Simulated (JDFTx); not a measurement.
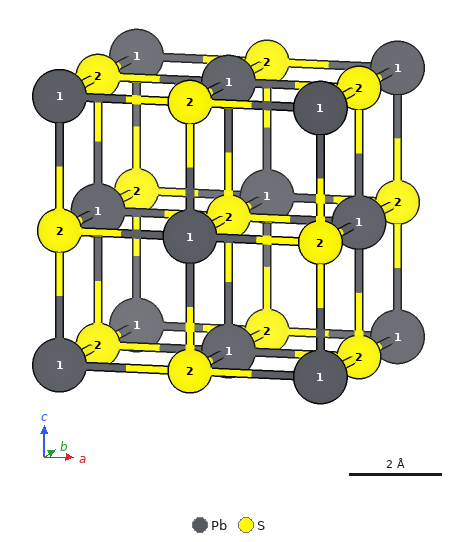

Figure 1. The structure (ball-and-stick view of the cell 4 times as large as that of the calculation, set on its symmetry axes, seen slightly off an axis; atoms are numbered from 1 in the order of the input). An atom can appear more than once, as a periodic image. Near neighbours in the periodic cell (some may lie outside the picture): Pb has 6 S at 2.97 Å; S has 6 Pb at 2.97 Å.

# Band-structure run of PbS

System: PbS (Fm-3m, 2 atoms in the cell).
Method: Kohn-Sham DFT of a periodic cell, PBEsol, SG15-PBE-1.2, no spin polarisation (JDFTx 1.7.0 (patched build)).

The structure derives from an entry of the Crystallography Open Database.

The program's output
```
*************** JDFTx 1.7.0 (patched build) ***************

Input parsed successfully to the following command list (including defaults):
[... the input with its defaults ...]

---------- Initializing the Grid ----------
R =
[            0      5.60446      5.60446  ]
[      5.60446            0      5.60446  ]
[      5.60446      5.60446            0  ]
unit cell volume = 352.071
G =
[  -0.560553   0.560553   0.560553  ]
[   0.560553  -0.560553   0.560553  ]
[   0.560553   0.560553  -0.560553  ]
Minimum fftbox size, Smin = [  64  64  64  ]
Chosen fftbox size, S = [  64  64  64  ]

---------- Initializing tighter grid for wavefunction operations ----------
R =
[            0      5.60446      5.60446  ]
[      5.60446            0      5.60446  ]
[      5.60446      5.60446            0  ]
unit cell volume = 352.071
G =
[  -0.560553   0.560553   0.560553  ]
[   0.560553  -0.560553   0.560553  ]
[   0.560553   0.560553  -0.560553  ]
Minimum fftbox size, Smin = [  48  48  48  ]
Chosen fftbox size, S = [  48  48  48  ]

---------- Exchange Correlation functional ----------
Initalized PBEsol GGA exchange.
Initalized PBEsol GGA correlation.

---------- Setting up pseudopotentials ----------
Width of ionic core gaussian charges (only for fluid interactions / plotting) set to 0

Reading pseudopotential file 'pseudo/Pb.upf':
  'Pb' pseudopotential, 'PBE' functional
  Generated using ONCVPSP code by D. R. Hamann
  14 valence electrons, 0 orbitals, 8 projectors, 602 radial grid points, with lMax = 3
  Core radius for overlap checks: 3.09 bohrs.

Reading pseudopotential file 'pseudo/S.upf':
  'S' pseudopotential, 'PBE' functional
  Generated using ONCVPSP code by D. R. Hamann
  6 valence electrons, 0 orbitals, 4 projectors, 602 radial grid points, with lMax = 1
  Core radius for overlap checks: 1.63 bohrs.

Initialized 2 species with 2 total atoms.

Folded 50 k-points by 1x1x1 to 50 k-points.

---------- Setting up k-points, bands, fillings ----------
No reducable k-points.
Computing the number of bands and number of electrons
Calculating initial fillings.
nElectrons:  20.000000   nBands: 16   nStates: 50

----- Setting up reduced wavefunction bases (one per k-point) -----
average nbasis = 4255.680 , ideal nbasis = 4254.164

---------- Setting up ewald sum ----------
Optimum gaussian width for ewald sums = 2.545447 bohr.
Real space sum over 1331 unit cells with max indices [  5  5  5  ]
Reciprocal space sum over 2197 terms with max indices [  6  6  6  ]

---------- Allocating electronic variables ----------
Reading n from file 'run.n' ... done
Initializing wave functions:  (No orbitals for LCAO)  bandwidth-limited random numbers

----------- Band structure minimization -------------
Minimization will be done independently for each quantum number.

---- Minimization of quantum number:     0  [ +0.0000000 +0.0000000 +0.0000000 ]  0.040000000 ----
BandDavidson: Iter:   0  Eband: +0.355434888912571
BandDavidson: Iter:   1  Eband: +0.230322397356855  dEband: -1.251125e-01
BandDavidson: Iter:   2  Eband: +0.139167529257727  dEband: -9.115487e-02
BandDavidson: Iter:   3  Eband: +0.112248375581035  dEband: -2.691915e-02
[... 774 lines of inner loops ...]
BandDavidson: Iter:  14  Eband: +0.111427243432990  dEband: -1.117175e-06
BandDavidson: Iter:  15  Eband: +0.111426721974149  dEband: -5.214588e-07
BandDavidson: Converged (dEband<1.000000e-06)
	FillingsUpdate:  mu: +0.344081918  nElectrons: 20.000000
WARNING: these k-points are no uniform mesh, so that mu and the fillings of partly filled bands are only those of these points: take mu from the calculation that made the density or potential.

Dumping 'bands.eigStats' ...
	eMin: -0.288119 at state 7 ( [ +0.500000 +0.000000 +0.500000 ] spin 0 )
	HOMO: +0.343019 at state 39 ( [ +0.500000 +0.500000 +0.500000 ] spin 0 )
	mu  : +0.344082
	LUMO: +0.345151 at state 39 ( [ +0.500000 +0.500000 +0.500000 ] spin 0 )
	eMax: +0.791024 at state 7 ( [ +0.500000 +0.000000 +0.500000 ] spin 0 )
	HOMO-LUMO gap: +0.002132
	Optical gap  : +0.002132 at state 39 ( [ +0.500000 +0.500000 +0.500000 ] spin 0 )
Done!
```

This output came from the following input.

Input file
```
lattice \
    0.0000000000     5.6044552541     5.6044552541 \
    5.6044552541     0.0000000000     5.6044552541 \
    5.6044552541     5.6044552541     0.0000000000
coords-type Lattice
ion Pb     0.0000000000     0.0000000000     0.0000000000 1
ion S      0.5000000000     0.5000000000     0.5000000000 1

ion-species pseudo/Pb.upf
ion-species pseudo/S.upf
elec-cutoff 40 320
elec-ex-corr gga-PBEsol
elec-smearing Fermi 0.0018374661
elec-n-bands 16
electronic-minimize nIterations 30 energyDiffThreshold 1e-06
davidson-band-ratio 1.3
forces-output-coords Cartesian
include path.kpoints
symmetries none
fix-electron-density run.$VAR

dump-name bands.$VAR
dump End Ecomponents EigStats BandEigs Kpoints Forces
```

File path.kpoints
```
kpoint +0.0000000000 +0.0000000000 +0.0000000000 0.020000000000
kpoint +0.0714285714 +0.0000000000 +0.0714285714 0.020000000000
kpoint +0.1428571429 +0.0000000000 +0.1428571429 0.020000000000
kpoint +0.2142857143 +0.0000000000 +0.2142857143 0.020000000000
kpoint +0.2857142857 +0.0000000000 +0.2857142857 0.020000000000
kpoint +0.3571428571 +0.0000000000 +0.3571428571 0.020000000000
kpoint +0.4285714286 +0.0000000000 +0.4285714286 0.020000000000
kpoint +0.5000000000 +0.0000000000 +0.5000000000 0.020000000000
kpoint +0.5000000000 +0.0833333333 +0.5833333333 0.020000000000
kpoint +0.5000000000 +0.1666666667 +0.6666666667 0.020000000000
kpoint +0.5000000000 +0.2500000000 +0.7500000000 0.020000000000
kpoint +0.4375000000 +0.3125000000 +0.7500000000 0.020000000000
kpoint +0.3750000000 +0.3750000000 +0.7500000000 0.020000000000
kpoint +0.3281250000 +0.3281250000 +0.6562500000 0.020000000000
kpoint +0.2812500000 +0.2812500000 +0.5625000000 0.020000000000
kpoint +0.2343750000 +0.2343750000 +0.4687500000 0.020000000000
kpoint +0.1875000000 +0.1875000000 +0.3750000000 0.020000000000
kpoint +0.1406250000 +0.1406250000 +0.2812500000 0.020000000000
kpoint +0.0937500000 +0.0937500000 +0.1875000000 0.020000000000
kpoint +0.0468750000 +0.0468750000 +0.0937500000 0.020000000000
kpoint +0.0000000000 +0.0000000000 +0.0000000000 0.020000000000
kpoint +0.0833333333 +0.0833333333 +0.0833333333 0.020000000000
kpoint +0.1666666667 +0.1666666667 +0.1666666667 0.020000000000
kpoint +0.2500000000 +0.2500000000 +0.2500000000 0.020000000000
kpoint +0.3333333333 +0.3333333333 +0.3333333333 0.020000000000
kpoint +0.4166666667 +0.4166666667 +0.4166666667 0.020000000000
kpoint +0.5000000000 +0.5000000000 +0.5000000000 0.020000000000
kpoint +0.5250000000 +0.4500000000 +0.5250000000 0.020000000000
kpoint +0.5500000000 +0.4000000000 +0.5500000000 0.020000000000
kpoint +0.5750000000 +0.3500000000 +0.5750000000 0.020000000000
kpoint +0.6000000000 +0.3000000000 +0.6000000000 0.020000000000
kpoint +0.6250000000 +0.2500000000 +0.6250000000 0.020000000000
kpoint +0.5625000000 +0.2500000000 +0.6875000000 0.020000000000
kpoint +0.5000000000 +0.2500000000 +0.7500000000 0.020000000000
kpoint +0.5000000000 +0.2916666667 +0.7083333333 0.020000000000
kpoint +0.5000000000 +0.3333333333 +0.6666666667 0.020000000000
kpoint +0.5000000000 +0.3750000000 +0.6250000000 0.020000000000
kpoint +0.5000000000 +0.4166666667 +0.5833333333 0.020000000000
kpoint +0.5000000000 +0.4583333333 +0.5416666667 0.020000000000
kpoint +0.5000000000 +0.5000000000 +0.5000000000 0.020000000000
kpoint +0.4791666667 +0.4791666667 +0.5416666667 0.020000000000
kpoint +0.4583333333 +0.4583333333 +0.5833333333 0.020000000000
kpoint +0.4375000000 +0.4375000000 +0.6250000000 0.020000000000
kpoint +0.4166666667 +0.4166666667 +0.6666666667 0.020000000000
kpoint +0.3958333333 +0.3958333333 +0.7083333333 0.020000000000
kpoint +0.3750000000 +0.3750000000 +0.7500000000 0.020000000000
kpoint +0.6250000000 +0.2500000000 +0.6250000000 0.020000000000
kpoint +0.5833333333 +0.1666666667 +0.5833333333 0.020000000000
kpoint +0.5416666667 +0.0833333333 +0.5416666667 0.020000000000
kpoint +0.5000000000 +0.0000000000 +0.5000000000 0.020000000000
```

Launch command:
```bash
jdftx -c 1 -i bands.in -o bands.out
```

Results in brief

```tsv
quantity	value
outcome	converged
space group (tolerance 0.01 Å)	Fm-3m (225)
electrons treated	20
Fermi energy	9.363 eV
gap on the band path	0.06 eV
hardware	1 thread of Intel Xeon (Sapphire Rapids), 32 GiB of memory available, shared host
wall time	40 s
peak memory	0.12 GiB
```

Notes

The settings depart from the standard set-up of this series, which can bear on the numbers. Points of doubt noted for this run: coarse mesh. Spin–orbit coupling is left out, which matters for Pb.
